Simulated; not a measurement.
# CH on MoS2 (101), part 2 of 4

Aim: for MoS2, find where and how strongly CH adsorbs.

DFT PBEsol, scalar-relativistic, plane waves, PAW. Earlier steps stand in the parts before.

## 4. Start: CH, hollow (nearest S)

The COD entry's cell or inner coordinates are ideal or old and differ from later refinements, so a difference from it is no clean test against experiment.

Contents of input.yaml:

```yaml
crystal:
  lattice:
    - [3.1204068994, 0.0, 0.0]
    - [-1.5602034497, 6.1523257948, 0.0]
    - [0.0, 0.0, 26.7597815162]
  atoms:
    - { symbol: S, position: [0.8927216588, 0.7854433176, 0.3176408595] }
    - { symbol: Mo, position: [0.532155393, 0.0643107859, 0.3421799645] }
    - { symbol: S, position: [0.1715891272, 0.3431782543, 0.3667190695] }
    - { symbol: S, position: [0.4248770518, 0.8497541035, 0.41753815] }
    - { symbol: Mo, position: [0.0634283247, 0.1268429462, 0.4372891266] }
    - { symbol: S, position: [0.7047428138, 0.4094654182, 0.4662112551] }
    - { symbol: S, position: [0.9628665712, 0.9257405871, 0.5188904392] }
    - { symbol: Mo, position: [0.6028601763, 0.2057221401, 0.5358839822] }
    - { symbol: S, position: [0.1730161113, 0.3460381649, 0.5918321354] }
    - { symbol: C, position: [0.5063494446, 0.0127048316, 0.6097695016] }
    - { symbol: H, position: [0.5063494446, 0.0127048316, 0.6508759658] }
basis:
  ecutwfc: 420
kpoints:
  mp_grid: { grid: [10, 5, 1] }
hamiltonian:
  xc: pbesol
scf:
  occupations: { method: gaussian, width: 0.1 }
output:
  forces: true
  eigenvalues: true
  write_density: true
  write_potential: true
  elf: true
  volumetric_format: npy
relax:
  adjacent_minimum: "off"
  f_tol: 0.03
  max_steps: 70
  constraints: [{ sites: [0, 1, 2, 3] }]
efield:
  axis: 3
  dipole_correction: true
  ramp_width: 0.04
```

Run with:

```bash
> dft run input.yaml --threads 2 --pin off --max-ram 5120MiB --backend cpu --events-out ev --progress --plain --runs-dir out
```

What it wrote:

```text
Warning: the atoms were moved onto the symmetric positions of the space group found under crystal.symmetry.tolerance 1.0e-5 (fractional; no operation is sought that the atoms, as they stand in a round, miss by more than twice it, and no atom is moved by as much as it), and the run uses the moved positions. Before a round's move an operation carried an atom to 6.11e-5 Å from where it should land, the largest such distance. Atom 5 (counting from 0) moved farthest, by 3.06e-5 Å; the longest move in fractions of the cell, of whichever atom, is 0.97 of the tolerance, in 1 round. To run the atoms as typed, lower crystal.symmetry.tolerance until the operations that they miss are no longer found, or set crystal.symmetry.detect: false (a key that needs symmetry detection or time reversal refuses this as the deck is read). The positions used, in the order of the run's atom list: position: [0.8927219703272727, 0.7854433176, 0.3176408595]; position: [0.5321557044772728, 0.0643107859, 0.3421799645]; position: [0.17158943867727272, 0.3431782543, 0.3667190695]; position: [0.4248773632772727, 0.8497541035, 0.41753815]; position: [0.06342178462727273, 0.1268429462, 0.4372891266]; position: [0.7047330206272727, 0.4094654182, 0.4662112551]; position: [0.9628706050772727, 0.9257405871, 0.5188904392]; position: [0.6028613815772728, 0.2057221401, 0.5358839822]; position: [0.17301939397727273, 0.3460381649, 0.5918321354]; position: [0.5063527273272728, 0.0127048316, 0.6097695016]; position: [0.5063527273272728, 0.0127048316, 0.6508759658];
Warning: crystal.symmetry: narrowed to the stabiliser of the k-point mesh — unitary ops 2 → 1; excluded 1 operation that carries a point of the 10×5×1 mesh (shift [0, 0, 0]) off the mesh (the run samples exactly the mesh kpoints.mp_grid names, as under crystal.symmetry.detect: false, and its converged state has the mesh's symmetry, not the crystal's; ε∞, the Born charges and the force constants of a linear response (`dielectric:` by the response, `phonons.method: dfpt`) are averaged over those of the crystal's operations that the state keeps within a tolerance, where `mesh_tensors`, `unaveraged_element` or `gamma_mean_max_change_ev_ang2` stands beside them; a row that `dielectric.field_direction` solves alone is averaged likewise, with nothing beside; a Γ-centred mesh of equal divisions is mapped onto itself by every operation and keeps the whole group, as does a half-shifted one under kpoints.further_shifts: images)
Warning: RAYON_NUM_THREADS=2 ignored (pool sized by the plan → 2); use --threads N
Engine: dft, x86_64-unknown-linux-gnu
Pseudopotentials: kind: paw
Pseudopotential: S, paw, valence charge 6, recommended cutoff 420 eV (normal), S.paw
Pseudopotential: Mo, paw, valence charge 14, recommended cutoff 420 eV (normal), Mo.paw
Pseudopotential: C, paw, valence charge 4, recommended cutoff 420 eV (normal), C.paw
Pseudopotential: H, paw, valence charge 1, recommended cutoff 420 eV (normal), H.paw
Functional definition: PBEsol
  exchange = pbesol_x
  correlation = pbesol_c
Crystal: 11 atoms, lattice volume = 513.728 Å³
Basis set: ecut = 420 eV, 10053 PW (Γ), exchange–correlation on 48×90×360 points (8 copies of the dense FFT grid, shifted against one another)
Bands: 53, of which v1, the nominal top of the filled ones, is band 42 counted from 1 (41 counted from 0)
Symmetry: 1 space group operations
k-points: 26 of 50 (time reversal used)
Non-local potential: S, projectors of the file, l = 0: 2, l = 1: 2, l = 2: 2
Non-local potential: Mo, projectors of the file, l = 0: 3, l = 1: 2, l = 2: 2, l = 3: 1
Non-local potential: C, projectors of the file, l = 0: 2, l = 1: 2, l = 2: 1
Non-local potential: H, projectors of the file, l = 0: 2, l = 1: 1
PAW form: soft (Blöchl's): semilocal exchange-correlation on the pseudo side does not see the compensation charge
PAW frozen core: S, regenerated for the run's functional, and the local potential with it (the file was generated under x = pbe(κ = 0.804, μ = 0.2195149727645171), c = pbe(β = 0.06672455060314922))
PAW frozen core: Mo, regenerated for the run's functional, and the local potential with it (the file was generated under x = pbe(κ = 0.804, μ = 0.2195149727645171), c = pbe(β = 0.06672455060314922))
PAW frozen core: C, regenerated for the run's functional, and the local potential with it (the file was generated under x = pbe(κ = 0.804, μ = 0.2195149727645171), c = pbe(β = 0.06672455060314922))
PAW one-centre angular grid: S, 110 points (default); XC on 64 Gauss nodes
PAW one-centre angular grid: Mo, 590 points (default); XC on 64 Gauss nodes
PAW one-centre angular grid: C, 110 points (default); XC on 64 Gauss nodes
PAW one-centre angular grid: H, 110 points (default); XC on 64 Gauss nodes
Initial density: superposition of atomic densities (neutral atoms: chi_scale 0, normalization atom), corrected by the library's trained network
Initial wavefunctions: pseudopotential atomic-orbital guess
Functional: x = pbesol(κ = 0.804, μ = 0.12345679012345678), c = pbesol(β = 0.046)
SCF iter   1: F=—  HF=-20264.276589 eV  |F-HF|=—  |Δ(HF+E_count)|=         —  Δρ=9.78e-3  dr2=2.88e0  ethr=1.77e-3  p=0.058 e·Å  D=2.03e-2 V/Å  ΔV_dip=-0.54 eV  dr2_dipole=6.13e-1  V_vac-E_F(+/−)=4.05/4.59 eV  ⟨swp⟩=8.8  Hψ=6713  notcnv=0
efield: sawtooth ramp at fractional position 0.9643 (placed from the atoms, in the widest stretch of the axis that holds none; the zero of the levels goes with the place), width 0.0400; the density the first Hamiltonian is built on has a dipole p = 0.058 e·Å; the dipole correction subtracts the counter field D = 2.03e-2 V/Å, which shifts the + side's vacuum level by -0.54 eV against the − side's; the planar-averaged density in the ramp window peaks in size at 3.8e-6 e/Å³
preconditioner: auto → LDOS  [metal: Δε(μ)=0.042 eV  Ē_g=7.424 eV  σ=0.100 eV  W_gap=0.23  n_scr=46 (ndim 8)  ℏωp=12.6 eV  f_vac=0.602  D(μ)=3.45/eV (n_scr^D=14)  β→1.0]
SCF iter   2: F=—  HF=-20264.303950 eV  |F-HF|=—  |Δ(HF+E_count)|=   2.74e-2  Δρ=1.17e-2  dr2=3.98e0  ethr=1.77e-3  p=0.013 e·Å  D=4.73e-3 V/Å  ΔV_dip=-0.13 eV  dr2_dipole=9.21e-1  V_vac-E_F(+/−)=4.99/5.12 eV  ⟨swp⟩=3.0  Hψ=2287  notcnv=0  defer=76
SCF iter   3: F=—  HF=-20264.116247 eV  |F-HF|=—  |Δ(HF+E_count)|=   1.88e-1  Δρ=1.24e-3  dr2=1.63e-2  ethr=1.77e-3  p=0.050 e·Å  D=1.76e-2 V/Å  ΔV_dip=-0.47 eV  dr2_dipole=2.15e-3  V_vac-E_F(+/−)=4.49/4.96 eV  ⟨swp⟩=2.2  Hψ=1770  notcnv=0  defer=76
SCF iter   4: F=—  HF=-20264.116671 eV  |F-HF|=—  |Δ(HF+E_count)|=   4.24e-4  Δρ=4.69e-4  dr2=3.61e-3  ethr=1.96e-5  p=0.052 e·Å  D=1.84e-2 V/Å  ΔV_dip=-0.49 eV  dr2_dipole=6.54e-4  V_vac-E_F(+/−)=4.47/4.96 eV  ⟨swp⟩=2.0  Hψ=2170  notcnv=0  defer=64
SCF iter   5: F=—  HF=-20264.116570 eV  |F-HF|=—  |Δ(HF+E_count)|=   1.02e-4  Δρ=2.30e-4  dr2=9.16e-4  ethr=4.35e-6  p=0.053 e·Å  D=1.88e-2 V/Å  ΔV_dip=-0.50 eV  dr2_dipole=1.78e-4  V_vac-E_F(+/−)=4.49/4.99 eV  ⟨swp⟩=2.3  Hψ=1934  notcnv=0  defer=64
SCF iter   6: F=—  HF=-20264.116564 eV  |F-HF|=—  |Δ(HF+E_count)|=   5.74e-6  Δρ=9.39e-5  dr2=1.04e-4  ethr=1.10e-6  p=0.054 e·Å  D=1.89e-2 V/Å  ΔV_dip=-0.51 eV  dr2_dipole=1.97e-5  V_vac-E_F(+/−)=4.48/4.99 eV  ⟨swp⟩=1.7  Hψ=1573  notcnv=0  defer=64
SCF iter   7: F=-20264.116579 eV  HF=-20264.116576 eV  |F-HF|=3.03e-6  |Δ(HF+E_count)|=   1.25e-5  Δρ=2.42e-5  dr2=3.50e-6  ethr=2.71e-8  p=0.054 e·Å  D=1.90e-2 V/Å  ΔV_dip=-0.51 eV  dr2_dipole=3.36e-7  V_vac-E_F(+/−)=4.48/4.99 eV  ⟨swp⟩=19.3  Hψ=13899  notcnv=0
SCF 1 converged in 7 iterations: F = -20264.116579 eV  dr2 = 3.50e-6
relax step   1: F+E_penalty+E_count = -20264.11657944 eV  Δ(F+E_penalty+E_count) = +0.000e0 eV  max|allowed force component| = 2.703e0 eV/Å  Δτ_max = 0.0000 Å  (7 SCF iters, dr2 threshold 2.25e-5 eV, accepted)
[... from here on, the SCF cycles and remarks between the steps are left out ...]
relax step   2: F+E_penalty+E_count = -20265.02783681 eV  Δ(F+E_penalty+E_count) = -9.113e-1 eV  max|allowed force component| = 2.023e0 eV/Å  Δτ_max = 0.1992 Å  (7 SCF iters, dr2 threshold 1.00e-4 eV, accepted)
relax step   3: F+E_penalty+E_count = -20265.70940265 eV  Δ(F+E_penalty+E_count) = -6.816e-1 eV  max|allowed force component| = 1.783e0 eV/Å  Δτ_max = 0.1949 Å  (7 SCF iters, dr2 threshold 1.00e-4 eV, accepted)
relax step   4: F+E_penalty+E_count = -20266.44818997 eV  Δ(F+E_penalty+E_count) = -7.388e-1 eV  max|allowed force component| = 1.565e0 eV/Å  Δτ_max = 0.1920 Å  (7 SCF iters, dr2 threshold 1.00e-4 eV, accepted)
relax step   5: F+E_penalty+E_count = -20266.59879840 eV  Δ(F+E_penalty+E_count) = -1.506e-1 eV  max|allowed force component| = 1.635e0 eV/Å  Δτ_max = 0.1978 Å  (6 SCF iters, dr2 threshold 1.00e-4 eV, accepted)
relax step   6: F+E_penalty+E_count = -20266.74880676 eV  Δ(F+E_penalty+E_count) = -1.500e-1 eV  max|allowed force component| = 1.547e0 eV/Å  Δτ_max = 0.1991 Å  (6 SCF iters, dr2 threshold 1.00e-4 eV, accepted)
relax step   7: F+E_penalty+E_count = -20266.81413643 eV  Δ(F+E_penalty+E_count) = -6.533e-2 eV  max|allowed force component| = 8.742e-1 eV/Å  Δτ_max = 0.1757 Å  (6 SCF iters, dr2 threshold 1.00e-4 eV, accepted)
relax step   8: F+E_penalty+E_count = -20266.85801309 eV  Δ(F+E_penalty+E_count) = -4.388e-2 eV  max|allowed force component| = 4.259e-1 eV/Å  Δτ_max = 0.2000 Å  (5 SCF iters, dr2 threshold 1.00e-4 eV, accepted)
relax step   9: F+E_penalty+E_count = -20266.87784425 eV  Δ(F+E_penalty+E_count) = -1.983e-2 eV  max|allowed force component| = 6.740e-2 eV/Å  Δτ_max = 0.1999 Å  (5 SCF iters, dr2 threshold 4.31e-5 eV, accepted)
relax step  10: F+E_penalty+E_count = -20266.88463168 eV  Δ(F+E_penalty+E_count) = -6.787e-3 eV  max|allowed force component| = 3.540e-2 eV/Å  Δτ_max = 0.1800 Å  (8 SCF iters, accepted)
relax step  11: F+E_penalty+E_count = -20266.88569480 eV  Δ(F+E_penalty+E_count) = -1.063e-3 eV  max|allowed force component| = 2.871e-2 eV/Å  Δτ_max = 0.1100 Å  (8 SCF iters, accepted)
WARN: The output density's exchange-correlation potential varies sharply where the density is thin. Do not read a vacuum level from v_tot or v_xc, or from such a field of the output density. On a cell that repeats whose density bears no net charge and no dipole along the vacuum's axis use v_es (v_loc + v_h of the components); under efield.dipole_correction with no amplitude use v_es + v_field, which holds any external_charges[].barrier, or the levels of the report's work_function block, which leave it out; under a non-zero efield.amplitude the vacuum is tilted and has no level; on a cell that repeats and bears such a dipole with no correction it is tilted too, and efield.dipole_correction with no amplitude gives each side of its ramp a level where efield: is served; in a cell that repeats whose density bears a net charge (total_charge, or a fill off its count) it is curved and has none; of a slab under crystal.periodic whose density bears no net charge use v_es, which has a level on each side, short of where the two are joined; of another it falls or rises all the way out and has none; of a slab beside external_charges read slab_vacuum_level instead, which it has where they leave it neutral. The grid or the basis barely resolves most such structure, and the values can differ between equally converged runs; as a rule a tighter scf.convergence.dr2_threshold does not remove it. Where the density itself ripples (under the LDA too) a higher basis.ecutwfc lessens it. The files hold the spikes' plane waves up to the density's cutoff. Files: v_tot_of_output_density and the like, and their columns of v_z.tsv (output.write_potential); v_xc_of_output_density and the like, and their columns of v_comp_z.tsv (output.write_potential_components). Measured: with its Gaussian average of σ = 0.25 Å subtracted twice, the exchange-correlation potential is over 0.1 eV at 507 of the grid points where the equally averaged density (valence and model cores) is under 1e-3 e/Å³, and 0.527 eV at the most among them, at an averaged density of 8.0e-4 e/Å³. The input density's (outcome.potential() and, of a run that writes arrays, v_tot and v_xc) is over 0.1 eV, so measured, at 519 points of its own thin density, 0.528 eV at the most. See output.write_potential in the manual, Limitations
SCF converged after 8 iterations
Free energy (F): -20266.885695 eV
Harris-Foulkes:  -20266.885695 eV  (|F-HF|=4.11e-8)
Internal energy: -20266.853949 eV  (E = F + TS)
E sigma→0 (E₀):  -20266.869822 eV
Entropy (-TS):   -0.031746 eV (-2.886 meV/atom)
Fermi energy:    0.983844 eV
Dipole field:    D = 0.060399 V/Å  (p = 0.171476 e·Å, saw-weighted, corrected)
Work function:   Φ+ = 3.2155 eV   Φ− = 4.8317 eV
Levels:          The Fermi level and band energies are counted from a zero that moves with the ramp; work functions are not
--- Per-component energies (eV) ---
  E_band       = -1285.318257
  E_kinetic    = 2064.703987
  E_local      = -72756.914970  (includes V_loc(G=0)·N_el)
  E_nonlocal   = 635.700871
  E_hartree    = 35257.973005
  E_xc         = -1177.665409
  E_vxc        = -1276.670816  (∫ρ·V_xc dr)
  E_paw        = -13031.976835  (= ΣΔE_a)
  E_vpaw       = -472.331772  (= ΣTr[D̂ρ^β])
  E_aug_tail   = -0.001175  (compensation charges beyond the density's cutoff)
  E_efield     = 0.005179  (sawtooth field / dipole correction)
  E_vefield    = 4.243444  (∫n·V_field dr)
  E_ewald      = 28740.300704
  E_core_change = 1.020694  (= ΣΔE_core)
  E_smearing   = -0.031746  (= −TS)
  E_closure    = -0.000000  (closes the sum)
  Σ components = -20266.885695   (vs F -20266.885695, Δ=0.00e0)
--- Forces (eV/Å), atoms counted from 1 ---
  atom   1  S     -0.00000607     1.78801902    -0.61461742
  atom   2  Mo     0.00005053    -2.80930909     2.59943355
  atom   3  S     -0.00002851     0.20014795    -1.05064425
  atom   4  S     -0.00001239     0.83415840    -0.94899437
  atom   5  Mo    -0.00000617    -0.01309645     0.02140940
  atom   6  S      0.00000169    -0.00228257     0.00015636
  atom   7  S     -0.00001656     0.00431699     0.00001251
  atom   8  Mo     0.00003080     0.00115465    -0.00154630
  atom   9  S     -0.00006161     0.00878116     0.00275788
  atom  10  C      0.00005465    -0.02870848     0.01492797
  atom  11  H     -0.00000599     0.01681590    -0.02295057
  max |Σ_I F_I| component: 5.52e-5 eV/Å
--- Band table (eV; the first three rows and the last of 26) ---
  k-point 0: bands = ["-60.6992", "-60.3117", "-60.2443", "-34.9306", "-34.7749", "-34.7409", "-34.6936", "-34.4688", "-34.4054", "-34.3543", "-34.3016", "-34.2622", "-16.3251", "-13.7673", "-12.7718", "-12.4535", "-12.3632", "-11.4282", "-9.3748", "-6.1258", "-5.4169", "-5.3805", "-5.2940", "-4.6066", "-4.4986", "-3.6985", "-3.3986", "-2.8777", "-2.7611", "-2.5864", "-2.3904", "-2.2471", "-2.1050", "-1.1334", "-0.9287", "-0.8270", "-0.5658", "-0.4674", "-0.4282", "-0.1982", "0.0262", "0.1132", "1.0346", "1.2368", "1.8218", "1.9760", "2.5936", "2.7050", "3.1474", "3.6016", "3.7561", "3.9757", "4.1674"]
[... 3 lines left out ...]
--- Relaxed structure (11 steps of the walk, 11 accepted, 0 SCFs on fresh bases) ---
  F+E_penalty+E_count = -20266.88569480 eV   max|allowed force component| = 2.871e-2 eV/Å
  atoms:
    - { symbol: S, position: [0.8927219703272727, 0.7854433176, 0.3176408595] }
    - { symbol: Mo, position: [0.5321557044772728, 0.0643107859, 0.3421799645] }
    - { symbol: S, position: [0.1715894386772727, 0.3431782543, 0.36671906950000005] }
    - { symbol: S, position: [0.42487736327727277, 0.8497541035, 0.41753815000000005] }
    - { symbol: Mo, position: [0.06485017429989723, 0.12970077573353384, 0.44244952233352014] }
    - { symbol: S, position: [0.7092317345961198, 0.41846128935552646, 0.4642464310056965] }
    - { symbol: S, position: [0.9580509358714865, 0.9160972928981017, 0.5208793580329709] }
    - { symbol: Mo, position: [0.5952251422298809, 0.19044644380795192, 0.5314323824303664] }
    - { symbol: S, position: [0.20820920318954592, 0.416384896057878, 0.5925450205599132] }
    - { symbol: C, position: [0.6284289856362358, 0.2568412518498951, 0.6069158397191463] }
    - { symbol: H, position: [0.5923433028669688, 0.18465894026175736, 0.6444586401176757] }
```

It took 2.2 min on 2 threads of AMD EPYC 9R45 (Zen 5), shared host; peak memory 1.1 GiB.

Relaxation path:

```csv
step,E - E(step 1) (eV/cell),largest force component (eV/Å)
1,0.0000,2.7030
2,-0.9113,2.0229
3,-1.5928,1.7828
4,-2.3316,1.5650
5,-2.4822,1.6348
6,-2.6322,1.5469
7,-2.6976,0.8742
8,-2.7414,0.4259
9,-2.7613,0.0674
10,-2.7681,0.0354
11,-2.7691,0.0287
```

Step 1 is the start.

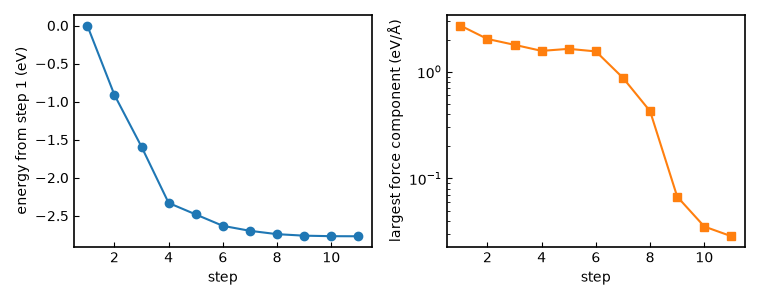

Energy and largest force along the relaxation.

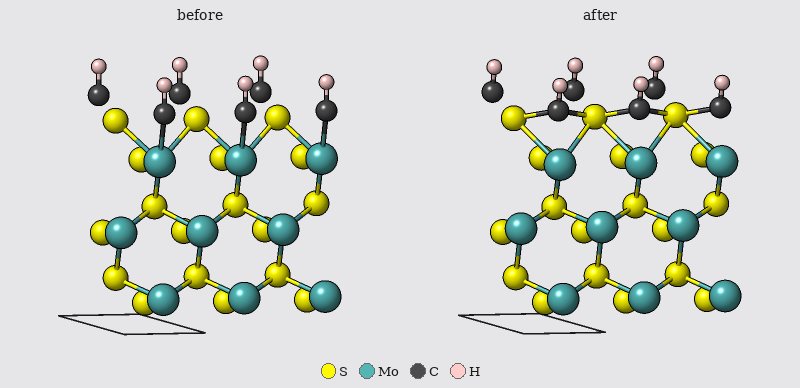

The structure before (left) and after (right) the relaxation, drawn at the same scale.

This gives work function 3.22 eV (top face), 4.83 eV (bottom face); dipole along +c 0.171 e·Å per cell.

Axes a, b and c in the maps are those of this run's conventional cell (a, b, c = 12.305, 3.120, 26.760 Å).

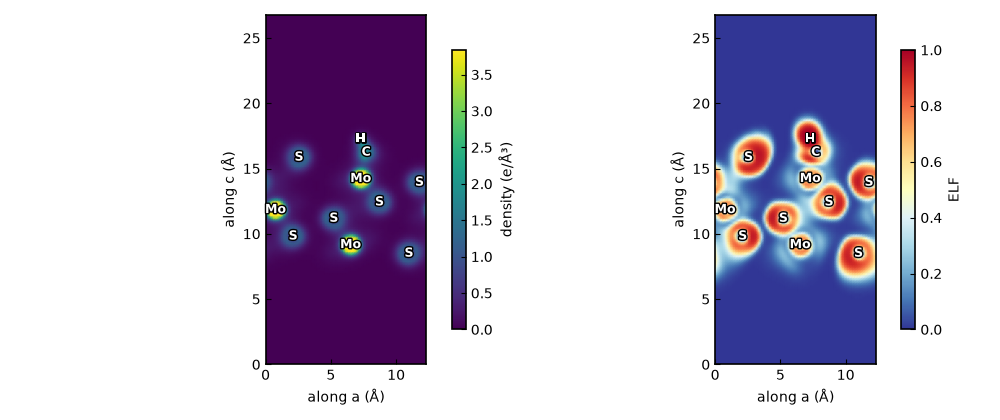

Density (left) and ELF (right) in a lattice plane of the grid's cell (edges 12.30 and 26.76 Å, at 0.000 of the third edge), which holds S and Mo and C and H. Only atoms in the plane are labelled; the density scale stops at 3.84 e/Å³. Both are smooth fields of the valence electrons: close to the nuclei they are not physical.

The highest ELF values outside the cores: 1.00 at H; 0.96 beside S, off the lines to its neighbours, 0.9 Å from S; 0.92 beside C, off the lines to its neighbours, 0.8 Å from C.

[end of part 2 of 4]
